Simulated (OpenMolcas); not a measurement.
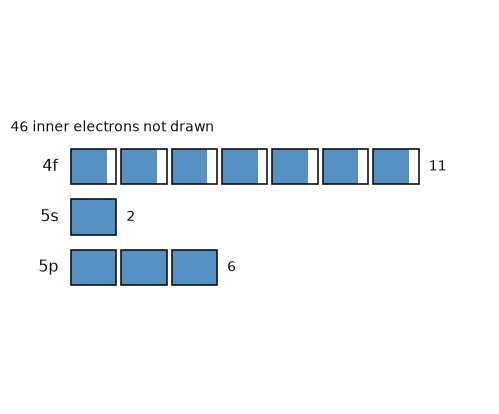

The outer shells of the leading configuration of the lowest level: a box for each of the 2l + 1 orbitals, shaded by the share of the shell that is filled, with the electron count at the right.

Run report: Er³⁺, multiconfigurational calculation (part 1 of 2)

Er³⁺, among 6 point charges of −1.5 e at 2.53 Å, trigonal antiprism (D3d), axial distortion 1.14, whose field is part of the energies. Computed at this level: state-averaged CASSCF, active space 11 electrons in the shell 4f, basis ANO-RCC-VDZP, DKH2 scalar Hamiltonian, spin-orbit coupling by RASSI with atomic mean-field integrals (OpenMolcas).

## The input
```
&GATEWAY
Coord
1

Er 0.0 0.0 0.0
Basis=ANO-RCC-VDZP
Group=XYZ
NoMove
AngMom=0.0 0.0 0.0
AMFI
XField
3 Angstrom 0
0.000000 2.242066 1.172194 -1.500000
1.941686 -1.121033 1.172194 -1.500000
1.941686 1.121033 -1.172194 -1.500000
&SEWARD
&RASSCF
FileOrb=start.orb
Symmetry=2
Spin=4
nActEl=11 0 0
Inactive=15 12
Ras2=0 7
CIRoot=35 35 1
SDav=35
CIMx=300
Iter=120 100
PrWF=0.3
OrbListing=Nothing
MaxOrb=0
>>> COPY $Project.JobIph JOB001
&RASSCF
FileOrb=start.orb
Symmetry=2
Spin=2
nActEl=11 0 0
Inactive=15 12
Ras2=0 7
CIRoot=112 112 1
SDav=112
CIMx=300
Iter=120 100
PrWF=0.3
OrbListing=Nothing
MaxOrb=0
CIOnly
>>> COPY $Project.JobIph JOB002
&RASSI
NrOfJobIphs=2 30 64
1 2 3 4 5 6 7 8 9 10 11 12 13 14 15 16 17 18 19 20 21 22 23 24 25 26 27
28 29 30
1 2 3 4 5 6 7 8 9 10 11 12 13 14 15 16 17 18 19 20 21 22 23 24 25 26 27
28 29 30 31 32 33 34 35 36 37 38 39 40 41 42 43 44 45 46 47 48 49 50 51
52 53 54 55 56 57 58 59 60 61 62 63 64
IphNames
JOB001
JOB002
EJob
SpinOrbit
DIPRint=1.0
SOCoupling=1000.0
Subsets=2
Property=9
'ANGMOM' 1 'ANGMOM' 2 'ANGMOM' 3 'MLTPL  1' 1 'MLTPL  1' 2 'MLTPL  1' 3
'AMFI' 1 'AMFI' 2 'AMFI' 3
SOProperty=3
'ANGMOM' 1 'ANGMOM' 2 'ANGMOM' 3
```

The file start.orb holds starting orbitals from an earlier step. A driver script formed the levels outside the program, from RASSI's spin-orbit matrix and the active-space energies, averaged over the components of each term or state.

Launched with:
```bash
OMP_NUM_THREADS=1 MOLCAS_MEM=2252 MOLCAS_PROJECT=a pymolcas a.inp > a.log  # once for each step of the input, in one work folder
```

## The program's output (extracts)
```
--- SEWARD ---
Basis set label: ER.ANO-RCC...7S6P4D2F1G.

      Electronic valence basis set:
      ------------------
      Associated Effective Charge  68.000000 au
      Associated Actual Charge     68.000000 au
      Nuclear Model: Point charge

      Shell  nPrim  nBasis  Cartesian Spherical Contaminant
         s      25       7        X
         p      22       6        X
         d      15       4                 X
         f      11       2                 X
         g       4       1                 X
                  Relativistic Douglas-Kroll-Hess integrals:
                    - DKH order of Hamiltonian: 2
                    - DKH order of Properties : 0
                  Atomic mean-field integrals
--- RASSCF ---
Wave function specifications:
      -----------------------------

      Number of closed shell electrons          54
      Number of electrons in active shells      11
      Max number of holes in RAS1 space          0
      Max nr of electrons in RAS3 space          0
      Number of inactive orbitals               27
      Number of active orbitals                  7
      Number of secondary orbitals              34
      Spin quantum number                      1.5
      State symmetry                             2
Orbital specifications:
      -----------------------

      Symmetry species                           1   2
                                                ag  au
      Frozen orbitals                            0   0
      Inactive orbitals                         15  12
      Active orbitals                            0   7
      RAS1 orbitals                              0   0
      RAS2 orbitals                              0   7
      RAS3 orbitals                              0   0
      Secondary orbitals                        21  13
      Deleted orbitals                           0   0
      Number of basis functions                 36  32
      Number of CSFs                            35
      Number of root(s) required                35
      Iter CI   SX   CI       RASSCF       Energy    max ROT     max BLB   max BLB  Level Ln srch  Step   QN
          iter iter root      energy       change     param      element    value   shift minimum  type update
 Nr of preliminary CI iterations:   1
      Total energies have been shifted. Add               -13000.00 au
        1   1    8    0   -78.35946823    0.00E+00  -6.65E-02   13  26 2  3.73E-01*  0.00   0.00    SX    NO
        2   1   10    0   -78.39262324   -3.32E-02*  7.31E-02   16  29 2 -3.66E-01*  0.00   0.00    SX    NO
        3   1    8    0   -78.37183864    2.08E-02*  7.36E-02   14  27 2  4.09E-01*  0.00   0.00    SX    NO
        4   1   10    0   -78.37813486   -6.30E-03*  7.59E-02   16  29 2 -3.82E-01*  0.00   0.00    SX    NO
        5   1    8    0   -78.35707347    2.11E-02*  4.12E-02   16  29 2  4.32E-01*  0.00   0.49    SX   YES
        6   1    8    0   -78.51176557   -1.55E-01*  2.41E-03   16  29 2 -2.26E-02*  0.00   0.94    QN   YES
        7   1    7    0   -78.51229695   -5.31E-04*  5.30E-04   16  29 2  5.24E-03*  0.00   0.85    QN   YES
        8   1    6    0   -78.51231814   -2.12E-05* -3.37E-05   12  25 2  1.66E-04*  0.00   1.02    QN   YES
        9   1    5    0   -78.51231821   -6.27E-08*  4.20E-06   12  25 2  2.32E-05   0.00   1.09    QN   YES
       10   1    3    0   -78.51231821   -6.98E-10  -1.25E-06   15  17 1  8.09E-07   0.00   1.01    QN   YES
      Convergence after 10 iterations
       11   1    3    0   -78.51231821    1.09E-11  -1.25E-06   16  25 2 -1.76E-07   0.00   1.01    QN   YES
      Natural orbitals and occupation numbers for root  1
      sym 2:   1.999989   1.429059   1.570944   1.491140   1.570944   1.429059   1.508865
      Natural orbitals and occupation numbers for root  2
      sym 2:   2.000000   1.435833   1.564167   1.503864   1.564167   1.435833   1.496136
      Natural orbitals and occupation numbers for root  3
      sym 2:   1.037587   1.488520   1.974595   1.490426   1.975303   1.509265   1.524306
::    RASSCF root number  1 Total energy: -13078.59632024
::    RASSCF root number  2 Total energy: -13078.59631815
::    RASSCF root number  3 Total energy: -13078.59571669
::    RASSCF root number  4 Total energy: -13078.59571669
::    RASSCF root number  5 Total energy: -13078.59517175
::    RASSCF root number  6 Total energy: -13078.59517175
::    RASSCF root number  7 Total energy: -13078.59495452
::    RASSCF root number  8 Total energy: -13078.59452988
::    RASSCF root number  9 Total energy: -13078.59444864
::    RASSCF root number 10 Total energy: -13078.59444864
::    RASSCF root number 11 Total energy: -13078.59431697
::    RASSCF root number 12 Total energy: -13078.59431697
::    RASSCF root number 13 Total energy: -13078.59425418
::    RASSCF root number 14 Total energy: -13078.51357233
::    RASSCF root number 15 Total energy: -13078.51324588
::    RASSCF root number 16 Total energy: -13078.51324588
::    RASSCF root number 17 Total energy: -13078.51238787
::    RASSCF root number 18 Total energy: -13078.51231759
::    RASSCF root number 19 Total energy: -13078.51231759
::    RASSCF root number 20 Total energy: -13078.51134016
::    RASSCF root number 21 Total energy: -13078.51111119
::    RASSCF root number 22 Total energy: -13078.46577242
::    RASSCF root number 23 Total energy: -13078.46551700
::    RASSCF root number 24 Total energy: -13078.46551700
::    RASSCF root number 25 Total energy: -13078.46504364
::    RASSCF root number 26 Total energy: -13078.46494600
::    RASSCF root number 27 Total energy: -13078.46494600
::    RASSCF root number 28 Total energy: -13078.46430297
::    RASSCF root number 29 Total energy: -13078.46430108
::    RASSCF root number 30 Total energy: -13078.46430108
--- RASSCF ---
Wave function specifications:
      -----------------------------

      Number of closed shell electrons          54
      Number of electrons in active shells      11
      Max number of holes in RAS1 space          0
      Max nr of electrons in RAS3 space          0
      Number of inactive orbitals               27
      Number of active orbitals                  7
      Number of secondary orbitals              34
      Spin quantum number                      0.5
      State symmetry                             2
Orbital specifications:
      -----------------------

      Symmetry species                           1   2
                                                ag  au
      Frozen orbitals                            0   0
      Inactive orbitals                         15  12
      Active orbitals                            0   7
      RAS1 orbitals                              0   0
      RAS2 orbitals                              0   7
      RAS3 orbitals                              0   0
      Secondary orbitals                        21  13
      Deleted orbitals                           0   0
      Number of basis functions                 36  32
      Number of CSFs                           112
      Number of root(s) required               112
      Iter CI   SX   CI       RASSCF       Energy    max ROT     max BLB   max BLB  Level Ln srch  Step   QN
          iter iter root      energy       change     param      element    value   shift minimum  type update
 Nr of preliminary CI iterations:   1
        1   1    0    0-13078.38741741    0.00E+00   0.00E+00   19  32 2 -1.16E-02*  0.00   0.00    SX    NO
      Natural orbitals and occupation numbers for root  1
      sym 2:   1.567630   1.551579   1.619702   1.536125   1.619702   1.551579   1.553685
      Natural orbitals and occupation numbers for root  2
      sym 2:   1.533681   1.549120   1.585247   1.616874   1.602173   1.565281   1.547624
      Natural orbitals and occupation numbers for root  3
      sym 2:   1.615930   1.566211   1.601074   1.534209   1.588168   1.548397   1.546010
::    RASSCF root number  1 Total energy: -13078.51404949
::    RASSCF root number  2 Total energy: -13078.51402734
::    RASSCF root number  3 Total energy: -13078.51402734
::    RASSCF root number  4 Total energy: -13078.51396711
::    RASSCF root number  5 Total energy: -13078.51396711
::    RASSCF root number  6 Total energy: -13078.51387589
::    RASSCF root number  7 Total energy: -13078.51386505
::    RASSCF root number  8 Total energy: -13078.51369048
::    RASSCF root number  9 Total energy: -13078.51369048
::    RASSCF root number 10 Total energy: -13078.51339211
::    RASSCF root number 11 Total energy: -13078.51339211
::    RASSCF root number 12 Total energy: -13078.48776234
::    RASSCF root number 13 Total energy: -13078.48763773
::    RASSCF root number 14 Total energy: -13078.48763773
::    RASSCF root number 15 Total energy: -13078.48723843
::    RASSCF root number 16 Total energy: -13078.48723843
::    RASSCF root number 17 Total energy: -13078.48651285
::    RASSCF root number 18 Total energy: -13078.48649821
::    RASSCF root number 19 Total energy: -13078.48549863
::    RASSCF root number 20 Total energy: -13078.48549863
::    RASSCF root number 21 Total energy: -13078.47580148
::    RASSCF root number 22 Total energy: -13078.47580148
::    RASSCF root number 23 Total energy: -13078.47421963
::    RASSCF root number 24 Total energy: -13078.47421923
::    RASSCF root number 25 Total energy: -13078.47296980
::    RASSCF root number 26 Total energy: -13078.47296980
::    RASSCF root number 27 Total energy: -13078.47201259
::    RASSCF root number 28 Total energy: -13078.47201259
::    RASSCF root number 29 Total energy: -13078.47135846
::    RASSCF root number 30 Total energy: -13078.47123216
```

(Continued in part 2.) Outcome of the run: converged.

The OpenMolcas run behind this took 26 s of wall time on one thread of Arm Neoverse V1. The host was shared, so the time is rough.
